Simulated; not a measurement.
# Geometry relaxation, with input and output: HCl

The run: geometry relaxation of HCl. Method and program: RKS PBE0-D4/def2-TZVP.

Figures and captions count atoms from 1; the log counts them from 0 in places.

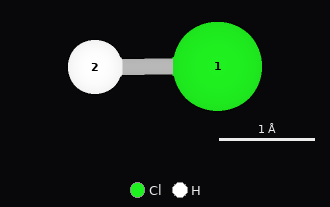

The starting structure (ball-and-stick view, seen on its broad side; atoms are numbered from 1 in the order of the input).

**Input**
```yaml
crystal:
  periodic: [false, false, false]
  atoms:
    - {symbol: Cl, position_ang: [2.101500, 0.206572, -1.341240]}
    - {symbol: H, position_ang: [2.123868, 0.259181, -0.049497]}
basis:
  gaussian: {orbitals: def2-TZVP}
hamiltonian: {xc: pbe0, dispersion: d4}
relax: {f_tol: 0.005, max_steps: 200}
```

Hardware: 8 threads of Arm Neoverse V2, 23 GiB of memory available, shared host.

Command:
```bash
dft run in.yaml --threads 8 --pin off --events-out ev --progress --plain --max-ram 19148MiB
```

**What the program printed**
```
Functional definition: PBE0
  name "PBE0"
  cite "Adamo & Barone, J. Chem. Phys. 110, 6158 (1999) doi:10.1063/1.478522"
  cite "Perdew, Burke & Ernzerhof, Phys. Rev. Lett. 77, 3865 (1996) doi:10.1103/PhysRevLett.77.3865"
  parent pbe
  parameter a = 0.25
  parameter kappa = 0.804
  parameter beta = 0.06672455060314922
  exchange = (1 - a)*pbe_x(kappa = kappa, mu = beta*pi^2/3) + a*exact_x
  correlation = pbe_c(beta = beta)
312 factors; their error is unknown
mean field evaluation 1: about -12535.0553 eV, gradient 9.4e0 eV
mean field evaluation 2: about -12535.1338 eV, gradient 8.8e0 eV
mean field evaluation 4: about -12535.2746 eV, gradient 2.3e-1 eV
mean field evaluation 8: about -12535.3133 eV, gradient 5.9e-4 eV
mean field -12535.31329368 eV, -460.6642668021 hartree, gradient 4.2e-5 eV, S^2 0.000000; 0 other end points of the search recorded, 0 dependent functions left out
the calculation of the forces begins
reference -12535.31330910 eV, -460.6642673687 hartree; 9, 9 occupied and 34, 34 virtual orbitals, 312 factors
relax step   1: F+E_penalty+E_count = -12535.31788266 eV  Δ(F+E_penalty+E_count) = +0.000e0 eV  max|allowed force component| = 4.400e-1 eV/Å  Δτ_max = 0.0000 Å  (20 SCF iters, accepted)
these checks for a lower state are left out or cut short: starts, cluster_reference, orbital_swaps, neighbouring_geometries, increment
312 factors; their error is unknown
mean field evaluation 16: about -12535.3159 eV, gradient 9.4e-6 eV
mean field -12535.31594295 eV, -460.6643641611 hartree, gradient 9.7e-6 eV, S^2 0.000000; 0 other end points of the search recorded, 0 dependent functions left out
the calculation of the forces begins
reference -12535.31595832 eV, -460.6643647261 hartree; 9, 9 occupied and 34, 34 virtual orbitals, 312 factors
relax step   2: F+E_penalty+E_count = -12535.32052532 eV  Δ(F+E_penalty+E_count) = -2.643e-3 eV  max|allowed force component| = 1.799e-1 eV/Å  Δτ_max = 0.0042 Å  (24 SCF iters, accepted)
these checks for a lower state are left out or cut short: starts, cluster_reference, orbital_swaps, neighbouring_geometries, increment
312 factors; their error is unknown
mean field -12535.31645823 eV, -460.6643830974 hartree, gradient 1.0e-5 eV, S^2 0.000000; 0 other end points of the search recorded, 0 dependent functions left out
the calculation of the forces begins
reference -12535.31647358 eV, -460.6643836613 hartree; 9, 9 occupied and 34, 34 virtual orbitals, 312 factors
relax step   3: F+E_penalty+E_count = -12535.32103604 eV  Δ(F+E_penalty+E_count) = -5.107e-4 eV  max|allowed force component| = 4.224e-3 eV/Å  Δτ_max = 0.0029 Å  (25 SCF iters, accepted)
312 factors; their error is unknown
mean field evaluation 32: about -12535.1427 eV, gradient 8.7e0 eV
```

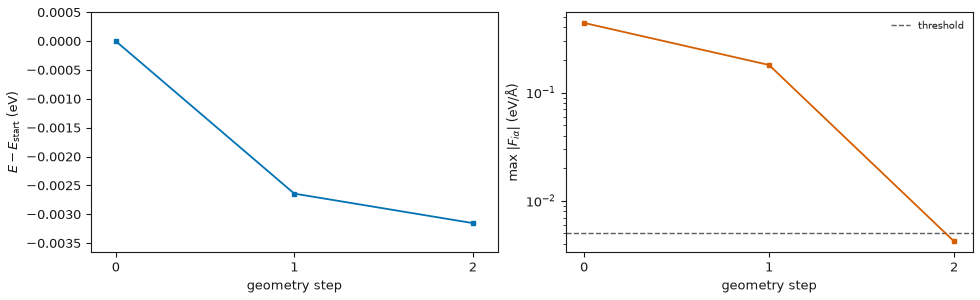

Progress of the relaxation, step by step (the first geometry is step 0 here and step 1 in the log). The largest moves after the best rigid fit, 0.007 Å, are those of Cl1 and H2. Largest moves by element: Cl 0.007 Å, H 0.007 Å. Among the contacts that change: Cl1–H2 1.293 → 1.279 Å. The energy falls by 0.003 eV in 2 geometry steps. Largest force component: 0.44 eV/Å at the start, 0.0042 eV/Å at the end. (Atoms are counted from 1 in the order of the input.)

```
mean field -12535.31645823 eV, -460.6643830974 hartree, gradient 1.0e-5 eV, S^2 0.000000; 1 other end points of the search recorded, 0 dependent functions left out
the calculation of the forces begins
reference -12535.31647358 eV, -460.6643836613 hartree; 9, 9 occupied and 34, 34 virtual orbitals, 312 factors
Total energy: -12535.32105138 eV, -460.6645518925 hartree
Atom 0 at     2.101623     0.206862    -1.334113 Å, force    -0.000073    -0.000172    -0.004224 eV/Å
Atom 1 at     2.123745     0.258891    -0.056624 Å, force     0.000073     0.000172     0.004224 eV/Å
Dipole moment:     0.004543     0.010684     0.262330 e Å
```

**Trajectory as extended XYZ (Å, eV, eV/Å), 3 frames, from step=1 to step=3**
```
2
Properties=species:S:1:pos:R:3:forces:R:3 step=1 energy=-12535.31788
Cl    2.1015    0.2066   -1.3412    0.0076   0.0179   0.4400
H     2.1239    0.2592   -0.0495   -0.0076  -0.0179  -0.4400
2
Properties=species:S:1:pos:R:3:forces:R:3 step=2 energy=-12535.32052
Cl    2.1016    0.2067   -1.3370    0.0031   0.0073   0.1799
H     2.1238    0.2590   -0.0537   -0.0031  -0.0073  -0.1799
2
Properties=species:S:1:pos:R:3:forces:R:3 step=3 energy=-12535.32104
Cl    2.1016    0.2069   -1.3341   -0.0001  -0.0002  -0.0042
H     2.1237    0.2589   -0.0566    0.0001   0.0002   0.0042
```

**Results in brief**

- outcome: converged
- total energy: −12535.3211 eV
- mean-field energy: −12535.3165 eV
- dispersion energy: −0.0046 eV
- SCF solution under orbital rotations: stable
- largest force (length of the vector) at the end: 0.004 eV/Å
- dipole moment: 1.26 D
- peak memory: 0.6 GiB
